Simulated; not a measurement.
# Bands by layer and vacuum level of the (110) face of WSi2 (12-atom slab), part 3 of 4

Aim: the bands that angle-resolved photoemission would see on the (110) face of WSi2 (12-atom slab), and the vacuum level. Spin–orbit coupling is left out of the bands unless a step names it.

DFT, PBE, plane-wave PAW, scalar-relativistic; PAW set soft_1.

So far, work function, upper face (eV): step 2 (relaxing the atoms) 4.32.

## Step 3: Layer-resolved bands, DOS and potential (continued)

Regions along c: top from 13.1 to 18.9 Å, middle from 9.7 to 13.1 Å.

States with weight above 0.08 nearest the zero at (½,0) of the zone, within the window kept, -7.9 to 3.1 eV (levels that the program groups as degenerate share a row):

```
E (eV)  weight, total  weight, top  weight, middle
 -1.42           1.00         0.34            0.32
 -0.94           1.00         0.40            0.20
 -0.76           1.00         0.39            0.21
 -0.63           1.00         0.41            0.18
 -0.30           1.00         0.23            0.54
  0.02           1.00         0.19            0.62
  0.09           1.00         0.29            0.42
  0.38           1.00         0.20            0.61
  1.01           1.00         0.32            0.37
  1.61           1.00         0.27            0.47
```

States with weight above 0.08 nearest the zero at Γ of the zone, within the window kept, -7.9 to 3.1 eV (levels that the program groups as degenerate share a row):

```
E (eV)  weight, total  weight, top  weight, middle
 -1.83           1.00         0.29            0.42
 -1.76           1.00         0.23            0.54
 -1.04           1.00         0.38            0.24
  0.18           1.00         0.49            0.03
  0.26           1.00         0.48            0.04
  0.28           1.00         0.36            0.28
  0.45           1.00         0.47            0.06
  0.64           1.00         0.48            0.04
  0.66           1.00         0.35            0.29
  0.72           1.00         0.29            0.41
```

States with weight above 0.08 nearest the zero at (0,½) of the zone, within the window kept, -7.9 to 3.1 eV (levels that the program groups as degenerate share a row):

```
E (eV)  weight, total  weight, top  weight, middle
 -3.16           2.00         0.59            0.81
 -2.30           2.00         0.18            1.64
 -2.03           2.00         0.63            0.74
 -1.64           2.00         0.89            0.22
 -1.47           2.00         0.76            0.49
 -0.34           2.00         0.54            0.92
  0.78           2.00         0.80            0.41
  2.11           2.00         0.64            0.71
  2.55           2.00         0.53            0.94
  3.06           2.00         0.71            0.58
```

States with weight above 0.08 nearest the zero at (½,½) of the zone, within the window kept, -7.9 to 3.1 eV (levels that the program groups as degenerate share a row):

```
E (eV)  weight, total  weight, top  weight, middle
 -3.16           2.00         0.59            0.81
 -2.30           2.00         0.18            1.64
 -2.03           2.00         0.63            0.74
 -1.64           2.00         0.89            0.22
 -1.47           2.00         0.76            0.49
 -0.34           2.00         0.54            0.92
  0.78           2.00         0.80            0.41
  2.11           2.00         0.64            0.71
  2.55           2.00         0.53            0.94
  3.06           2.00         0.71            0.58
```

The largest force component on a free atom is 0.012 eV/Å, so the atoms are at rest for these settings too. At the Fermi level the DOS is 6.07 states/eV a cell, and on the broadened curves W 5d holds 62 % of the total there.

## Step 4: Z+1 stand-in on atom 3

System of this step: ReSi8W3. The cell holds 12 atoms: 8 Si, 1 Re and 3 W. Cell: a = 4.527 Å, b = 4.545 Å, c = 22.817 Å, α = 90.0°, β = 90.0°, γ = 120.1°. It derives from Si2W. Regions: L1, 3 atoms (2 Si and 1 Re); L2, 3 atoms (1 W and 2 Si); L3, 3 atoms (2 Si and 1 W); rest, 3 atoms (2 Si and 1 W). Vacuum lies along c.

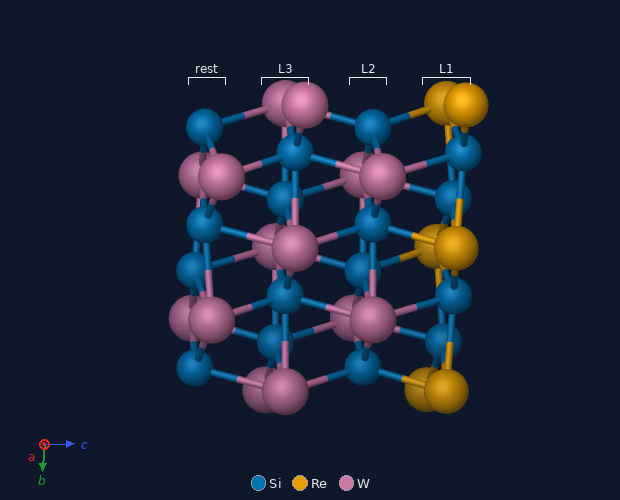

The cell of this step (silicon blue, rhenium orange, tungsten pink). 1×2×1 cells are drawn. Some periodic images of atoms are drawn too.

An atom with a screened core hole acts much like the next element, so total energies with that element on different sites give core-level shifts.

The input, input.yaml:

```yaml
crystal:
  lattice:
    - [4.5267083761, 0.0, 0.0]
    - [-2.2816823135, 3.930769225, 0.0]
    - [0.0, 0.0, 22.8174993201]
  atoms:
    - { symbol: Si, position: [0.3230189202, 0.6615094601, 0.6527525239] }
    - { symbol: Si, position: [0.6769810798, 0.3384905399, 0.6527525239] }
    - { symbol: Re, position: [1.0, 1.0, 0.6442843955] }
    - { symbol: W, position: [1.0, 0.5, 0.549797301] }
    - { symbol: Si, position: [0.3306, 0.1653, 0.549797301] }
    - { symbol: Si, position: [0.6694, 0.8347, 0.549797301] }
    - { symbol: Si, position: [0.3306, 0.6653, 0.450202699] }
    - { symbol: W, position: [1.0, 1.0, 0.450202699] }
    - { symbol: Si, position: [0.6694, 0.3347, 0.450202699] }
    - { symbol: Si, position: [0.3230189202, 0.1615094601, 0.3472474761] }
    - { symbol: Si, position: [0.6769810798, 0.8384905399, 0.3472474761] }
    - { symbol: W, position: [1.0, 0.5, 0.3557156045] }
kpoints:
  mp_grid: { grid: [10, 10, 1] }
scf:
  occupations: { method: fermi_dirac, width: 0.05 }
  n_extra_bands: 13
hamiltonian:
  xc: pbe
  pseudopotentials: { kind: paw, paw: { folder: soft_1 } }
output:
  forces: true
  write_potential: true
  volumetric_format: []
efield:
  axis: 3
  dipole_correction: true
```

Run with:

```bash
$ dft run input.yaml --threads 4 --pin off --max-ram 14336MiB --backend cpu --events-out ev --progress --plain --runs-dir out
```

Numbers of over 12 decimals in the logs are rounded to 6 here.

Output:

```text
[...]
Crystal: 12 atoms, lattice volume = 406.002 Å³
Basis set: ecut = 420 eV, 7939 PW (Γ), exchange–correlation on 64×64×320 points (8 copies of the dense FFT grid, shifted against one another)
Bands: 58, of which v1, the nominal top of the filled ones, is band 45 counted from 1 (44 counted from 0)
Symmetry: 4 space group operations
[...]
k-points: 31 of 100
[...]
SCF iter   1: F=—  HF=-47116.129651 eV  |F-HF|=—  |Δ(HF+E_count)|=         —  Δρ=3.21e-2  dr2=1.68e1  ethr=3.10e-3  p=0.000 e·Å  D=2.42e-7 V/Å  ΔV_dip=-0.00 eV  dr2_dipole=1.66e-1  V_vac-E_F(+/−)=7.16/7.16 eV  ⟨swp⟩=10.7  Hψ=10738  notcnv=0  defer=32
efield: sawtooth ramp at fractional position 0.9500 (placed from the atoms, in the widest stretch of the axis that holds none; the zero of the levels goes with the place), width 0.1000; the density the first Hamiltonian is built on has a dipole p = 0.000 e·Å; the dipole correction subtracts the counter field D = 2.42e-7 V/Å, which shifts the + side's vacuum level by -0.00 eV against the − side's; the planar-averaged density in the ramp window peaks in size at 6.1e-7 e/Å³
[...]
SCF iter   2: F=—  HF=-47116.264731 eV  |F-HF|=—  |Δ(HF+E_count)|=   1.35e-1  Δρ=2.91e-2  dr2=3.43e1  ethr=3.10e-3  p=-0.089 e·Å  D=-3.96e-2 V/Å  ΔV_dip=0.90 eV  dr2_dipole=3.38e-2  V_vac-E_F(+/−)=3.65/2.74 eV  ⟨swp⟩=8.5  Hψ=6022  notcnv=0  defer=111
[...]
SCF iter  11: F=-47113.199655 eV  HF=-47113.199655 eV  |F-HF|=2.73e-8  |Δ(HF+E_count)|=   3.17e-7  Δρ=1.53e-6  dr2=1.91e-8  ethr=1.12e-10  p=-0.038 e·Å  D=-1.70e-2 V/Å  ΔV_dip=0.39 eV  dr2_dipole=2.08e-10  V_vac-E_F(+/−)=4.62/4.23 eV  ⟨swp⟩=28.8  Hψ=18508  notcnv=0
SCF 1 converged in 11 iterations: F = -47113.199655 eV  dr2 = 1.91e-8
[...]
SCF converged after 11 iterations
Free energy (F): -47113.199655 eV
[...]
Internal energy: -47113.153613 eV  (E = F + TS)
E sigma→0 (E₀):  -47113.176634 eV
Entropy (-TS):   -0.046042 eV (-3.837 meV/atom)
Fermi energy:    3.907126 eV
Dipole field:    D = -0.017025 V/Å  (p = -0.038200 e·Å, saw-weighted, corrected)
Work function:   Φ+ = 4.6234 eV   Φ− = 4.2349 eV
Levels:          The Fermi level and band energies are counted from a zero that moves with the ramp; work functions are not
[...]
--- Forces (eV/Å), atoms counted from 1 ---
  atom   1  Si     0.10784128     0.06259832     0.16846416
  atom   2  Si    -0.10784128    -0.06259832     0.16846416
  atom   3  Re     0.00000000     0.00000000    -1.14104097
  atom   4  W      0.00000000    -0.00000000     0.00366150
  atom   5  Si     0.05885079     0.03416095     0.46049359
  atom   6  Si    -0.05885079    -0.03416095     0.46049359
  atom   7  Si     0.14434330     0.08378654    -0.30151828
  atom   8  W      0.00000000     0.00000000     0.38370542
  atom   9  Si    -0.14434330    -0.08378654    -0.30151828
  atom  10  Si     0.00861122     0.00499853     0.05890057
  atom  11  Si    -0.00861122    -0.00499853     0.05890057
  atom  12  W     -0.00000000     0.00000000    -0.01906589
  max |Σ_I F_I| component: 5.99e-5 eV/Å
--- Band table (eV; the first three rows and the last of 31) ---
  k-point 0: bands = [... 41 lower, 3.6412, 3.9834, 4.1011, 4.1398, 4.4109, 4.4475, 4.5161, 6.8998, ... 9 higher]
  k-point 1: bands = [... 41 lower, 3.2827, 3.7615, 3.7842, 4.0586, 4.2391, 4.2614, 4.4360, 6.7491, ... 9 higher]
  k-point 2: bands = [... 41 lower, 2.9378, 3.2921, 3.3359, 3.8218, 3.9359, 4.1284, 4.4898, 6.0188, ... 9 higher]
  k-point 30: bands = [... 41 lower, 3.1053, 3.4745, 3.6355, 3.9199, 4.0637, 4.6492, 5.2364, 5.4730, ... 9 higher]
```

It took 53 s on 4 threads of Intel Xeon at 2.50GHz (Skylake/Cascade Lake), shared host; peak memory 1.1 GiB; 3.3 min of CPU time.

This step gave:

* free energy: -47113.1997 eV
* energy at zero smearing: -47113.1766 eV
* smearing term TS: 0.04604 eV
* Fermi energy: 3.907 eV
* symmetry operations: 4

## Step 5: Z+1 stand-in on atom 2

System of this step: Si7PW4. The cell holds 12 atoms: 7 Si, 1 P and 4 W. Its edges and angles: a = 4.527 Å, b = 4.545 Å, c = 22.817 Å, α = 90.0°, β = 90.0°, γ = 120.1°. It derives from Si2W. Regions: L1, 3 atoms (1 P, 1 W and 1 Si); L2, 3 atoms (1 W and 2 Si); L3, 3 atoms (2 Si and 1 W); rest, 3 atoms (2 Si and 1 W). Vacuum lies along c.

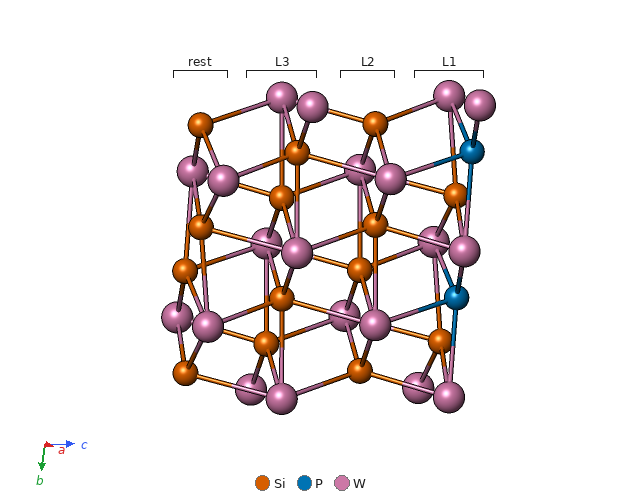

The cell of this step (silicon orange, phosphorus blue, tungsten pink). 1×2×1 cells are drawn. Some periodic images of atoms are drawn too.

The same swap on atom 2.

Edit input.yaml of step 4 so:

```diff
@@ -7,4 +7,4 @@
     - { symbol: Si, position: [0.3230189202, 0.6615094601, 0.6527525239] }
-    - { symbol: Si, position: [0.6769810798, 0.3384905399, 0.6527525239] }
-    - { symbol: Re, position: [1.0, 1.0, 0.6442843955] }
+    - { symbol: P, position: [0.6769810798, 0.3384905399, 0.6527525239] }
+    - { symbol: W, position: [1.0, 1.0, 0.6442843955] }
     - { symbol: W, position: [1.0, 0.5, 0.549797301] }
```

Output:

```text
[...]
Crystal: 12 atoms, lattice volume = 406.002 Å³
Basis set: ecut = 420 eV, 7939 PW (Γ), exchange–correlation on 64×64×320 points (8 copies of the dense FFT grid, shifted against one another)
Bands: 58, of which v1, the nominal top of the filled ones, is band 45 counted from 1 (44 counted from 0)
Symmetry: 2 space group operations
[...]
k-point 0: bands = [... 41 lower, 3.5726, 3.7358, 4.0986, 4.1304, 4.4227, 4.4637, 4.6009, 7.0431, ... 9 higher]
  k-point 1: bands = [... 41 lower, 3.4008, 3.4956, 3.8064, 3.9228, 4.2672, 4.3069, 4.4853, 6.8664, ... 9 higher]
  k-point 2: bands = [... 41 lower, 3.0372, 3.2800, 3.5017, 3.6185, 3.8597, 4.1188, 4.4692, 6.1104, ... 9 higher]
  k-point 30: bands = [... 41 lower, 3.1977, 3.5517, 3.8625, 3.9673, 4.2423, 4.8954, 5.3898, 5.4377, ... 9 higher]
[key lines of the parts left out:]
SCF converged after 10 iterations
Free energy (F): -46749.379918 eV
Fermi energy:    3.900964 eV
Dipole field:    D = -0.005372 V/Å  (p = -0.012053 e·Å, saw-weighted, corrected)
Work function:   Φ+ = 4.4704 eV   Φ− = 4.3478 eV
```

Run time: 54 s. Hardware: 4 threads; peak memory 1.1 GiB.

This step gave:

| Property | Result |
| --- | --- |
| free energy | -46749.3799 eV |
| energy at zero smearing | -46749.3575 eV |
| smearing term TS | 0.04493 eV |
| Fermi energy | 3.901 eV |
| symmetry operations | 2 |

## Step 6: Z+1 stand-in on atom 4

System of this step: ReSi8W3. The cell holds 12 atoms: 8 Si, 3 W and 1 Re. Cell: a = 4.527 Å, b = 4.545 Å, c = 22.817 Å, α = 90.0°, β = 90.0°, γ = 120.1°. It derives from Si2W. Regions: L1, 3 atoms (2 Si and 1 W); L2, 3 atoms (1 Re and 2 Si); L3, 3 atoms (2 Si and 1 W); rest, 3 atoms (2 Si and 1 W). Vacuum lies along c.

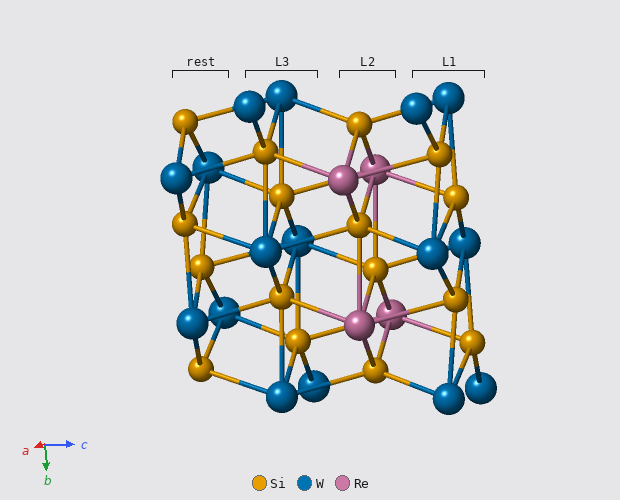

The cell of this step (silicon orange, tungsten blue, rhenium pink). 1×2×1 cells are drawn. Some periodic images of atoms are drawn too.

The same swap on atom 4.

Edit input.yaml of step 5 so:

```diff
@@ -7,5 +7,5 @@
     - { symbol: Si, position: [0.3230189202, 0.6615094601, 0.6527525239] }
-    - { symbol: P, position: [0.6769810798, 0.3384905399, 0.6527525239] }
+    - { symbol: Si, position: [0.6769810798, 0.3384905399, 0.6527525239] }
     - { symbol: W, position: [1.0, 1.0, 0.6442843955] }
-    - { symbol: W, position: [1.0, 0.5, 0.549797301] }
+    - { symbol: Re, position: [1.0, 0.5, 0.549797301] }
     - { symbol: Si, position: [0.3306, 0.1653, 0.549797301] }
```

Output:

```text
[...]
Crystal: 12 atoms, lattice volume = 406.002 Å³
Basis set: ecut = 420 eV, 7939 PW (Γ), exchange–correlation on 64×64×320 points (8 copies of the dense FFT grid, shifted against one another)
Bands: 58, of which v1, the nominal top of the filled ones, is band 45 counted from 1 (44 counted from 0)
Symmetry: 4 space group operations
[...]
k-point 0: bands = [... 41 lower, 4.0137, 4.1039, 4.1994, 4.2772, 4.3999, 4.5172, 4.5966, 6.8059, ... 9 higher]
  k-point 1: bands = [... 41 lower, 3.7461, 3.8593, 3.9910, 4.1651, 4.2362, 4.3928, 4.4123, 6.5112, ... 9 higher]
  k-point 2: bands = [... 41 lower, 3.1076, 3.4809, 3.8293, 3.9449, 3.9830, 4.1668, 4.4910, 5.8708, ... 9 higher]
  k-point 30: bands = [... 41 lower, 3.2651, 3.3275, 3.4168, 3.9704, 4.0488, 4.5893, 5.2624, 5.4864, ... 9 higher]
[key lines of the parts left out:]
SCF converged after 11 iterations
Free energy (F): -47112.773863 eV
Fermi energy:    3.997441 eV
Dipole field:    D = -0.003740 V/Å  (p = -0.008391 e·Å, saw-weighted, corrected)
Work function:   Φ+ = 4.3721 eV   Φ− = 4.2868 eV
```

Wall time 60 s (4 threads); peak memory 1.1 GiB.

Numbers from this step:

| Item | Value |
| --- | --- |
| free energy | -47112.7739 eV |
| energy at zero smearing | -47112.7481 eV |
| smearing term TS | 0.05159 eV |
| Fermi energy | 3.997 eV |
| symmetry operations | 4 |

## Step 7: Z+1 stand-in on atom 6

System of this step: Si7PW4. The cell holds 12 atoms: 7 Si, 4 W and 1 P. Cell: a = 4.527 Å, b = 4.545 Å, c = 22.817 Å, α = 90.0°, β = 90.0°, γ = 120.1°. It derives from Si2W. Regions: L1, 3 atoms (2 Si and 1 W); L2, 3 atoms (1 W, 1 P and 1 Si); L3, 3 atoms (2 Si and 1 W); rest, 3 atoms (2 Si and 1 W). Vacuum lies along c.

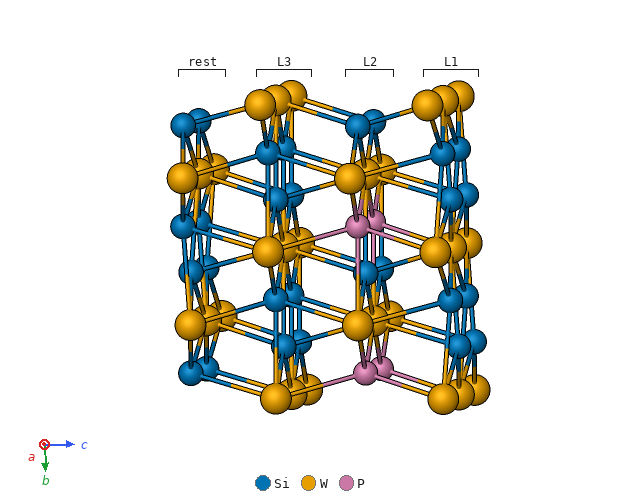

The cell of this step (silicon blue, tungsten orange, phosphorus pink). 2×2×1 cells are drawn. Some periodic images of atoms are drawn too.

The same swap on atom 6.

Edit input.yaml of step 6 so:

```diff
@@ -9,5 +9,5 @@
     - { symbol: W, position: [1.0, 1.0, 0.6442843955] }
-    - { symbol: Re, position: [1.0, 0.5, 0.549797301] }
+    - { symbol: W, position: [1.0, 0.5, 0.549797301] }
     - { symbol: Si, position: [0.3306, 0.1653, 0.549797301] }
-    - { symbol: Si, position: [0.6694, 0.8347, 0.549797301] }
+    - { symbol: P, position: [0.6694, 0.8347, 0.549797301] }
     - { symbol: Si, position: [0.3306, 0.6653, 0.450202699] }
```

Output:

```text
[...]
Crystal: 12 atoms, lattice volume = 406.002 Å³
Basis set: ecut = 420 eV, 7939 PW (Γ), exchange–correlation on 64×64×320 points (8 copies of the dense FFT grid, shifted against one another)
Bands: 58, of which v1, the nominal top of the filled ones, is band 45 counted from 1 (44 counted from 0)
Symmetry: 2 space group operations
[...]
k-point 0: bands = [... 41 lower, 4.0497, 4.1189, 4.2108, 4.3211, 4.4943, 4.5647, 4.5763, 6.5933, ... 9 higher]
  k-point 1: bands = [... 41 lower, 3.7618, 3.8793, 4.0123, 4.1789, 4.3379, 4.3823, 4.4676, 6.2151, ... 9 higher]
  k-point 2: bands = [... 41 lower, 3.1121, 3.4932, 3.7965, 3.9489, 4.0749, 4.1931, 4.5578, 5.5770, ... 9 higher]
  k-point 30: bands = [... 41 lower, 3.2226, 3.4925, 3.7364, 3.7741, 3.9222, 4.8615, 5.1552, 5.3895, ... 9 higher]
[key lines of the parts left out:]
SCF converged after 11 iterations
Free energy (F): -46749.048479 eV
Fermi energy:    4.032108 eV
Dipole field:    D = -0.003845 V/Å  (p = -0.008627 e·Å, saw-weighted, corrected)
Work function:   Φ+ = 4.3754 eV   Φ− = 4.2877 eV
```

It took 59 s on 4 threads; peak memory 1.1 GiB; 3.8 min of CPU time.

This step gave:

| Item | Value |
| --- | --- |
| free energy | -46749.0485 eV |
| energy at zero smearing | -46749.0256 eV |
| smearing term TS | 0.04575 eV |
| Fermi energy | 4.032 eV |
| symmetry operations | 2 |

## Step 8: Z+1 stand-in on atom 8

System of this step: ReSi8W3. The cell holds 12 atoms: 8 Si, 3 W and 1 Re. Its edges and angles: a = 4.527 Å, b = 4.545 Å, c = 22.817 Å, α = 90.0°, β = 90.0°, γ = 120.1°. It derives from Si2W. Regions: L1, 3 atoms (2 Si and 1 W); L2, 3 atoms (1 W and 2 Si); L3, 3 atoms (2 Si and 1 Re); rest, 3 atoms (2 Si and 1 W). Vacuum lies along c.

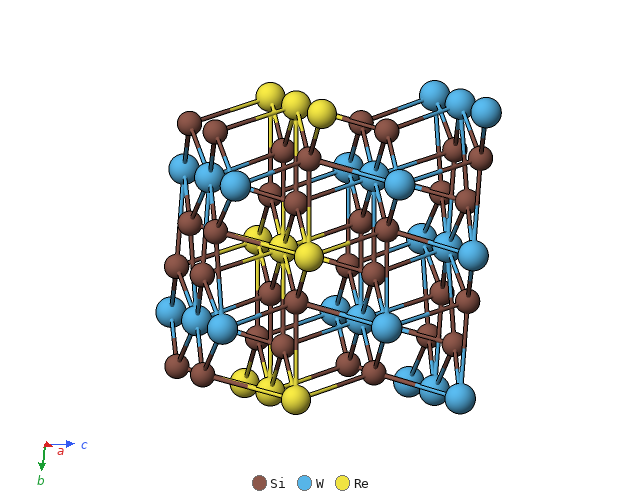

The cell of this step (silicon brown, tungsten blue, rhenium yellow). 2×2×1 cells are drawn. Some periodic images of atoms are drawn too.

The same swap on atom 8.

Edit input.yaml of step 7 so:

```diff
@@ -11,5 +11,5 @@
     - { symbol: Si, position: [0.3306, 0.1653, 0.549797301] }
-    - { symbol: P, position: [0.6694, 0.8347, 0.549797301] }
+    - { symbol: Si, position: [0.6694, 0.8347, 0.549797301] }
     - { symbol: Si, position: [0.3306, 0.6653, 0.450202699] }
-    - { symbol: W, position: [1.0, 1.0, 0.450202699] }
+    - { symbol: Re, position: [1.0, 1.0, 0.450202699] }
     - { symbol: Si, position: [0.6694, 0.3347, 0.450202699] }
```

Output:

```text
[...]
Crystal: 12 atoms, lattice volume = 406.002 Å³
Basis set: ecut = 420 eV, 7939 PW (Γ), exchange–correlation on 64×64×320 points (8 copies of the dense FFT grid, shifted against one another)
Bands: 58, of which v1, the nominal top of the filled ones, is band 45 counted from 1 (44 counted from 0)
Symmetry: 4 space group operations
[...]
k-point 0: bands = [... 41 lower, 4.0137, 4.1039, 4.1994, 4.2772, 4.3999, 4.5172, 4.5966, 6.8059, ... 9 higher]
  k-point 1: bands = [... 41 lower, 3.7461, 3.8593, 3.9910, 4.1651, 4.2362, 4.3928, 4.4123, 6.5112, ... 9 higher]
  k-point 2: bands = [... 41 lower, 3.1076, 3.4809, 3.8293, 3.9449, 3.9830, 4.1668, 4.4910, 5.8708, ... 9 higher]
  k-point 30: bands = [... 41 lower, 3.2651, 3.3275, 3.4168, 3.9704, 4.0488, 4.5893, 5.2624, 5.4864, ... 9 higher]
[key lines of the parts left out:]
SCF converged after 11 iterations
Free energy (F): -47112.773863 eV
Fermi energy:    3.997441 eV
Dipole field:    D = 0.003741 V/Å  (p = 0.008393 e·Å, saw-weighted, corrected)
Work function:   Φ+ = 4.2868 eV   Φ− = 4.3721 eV
```

The job ended after 57 s (4 threads; peak memory 1.1 GiB).

This step gave:

- free energy: -47112.7739 eV
- energy at zero smearing: -47112.7481 eV
- smearing term TS: 0.05159 eV
- Fermi energy: 3.997 eV
- symmetry operations: 4

(Part 3 of 4 ends here.)

[Logs are printed without paths, hosts, clocks, repeated set-up lines and the standing remarks that a program may print on its own settings, such as how far it seeks lower states.]

[Hosts, paths, dates, database ids (printed as entryN), source tags and the programs' standing remarks are cut or masked in the printed files.]

[Maps of the electrostatic potential energy from the program leave out the sawtooth potential of an applied field or a dipole correction, so their vacuum need not be flat; work functions include it.]
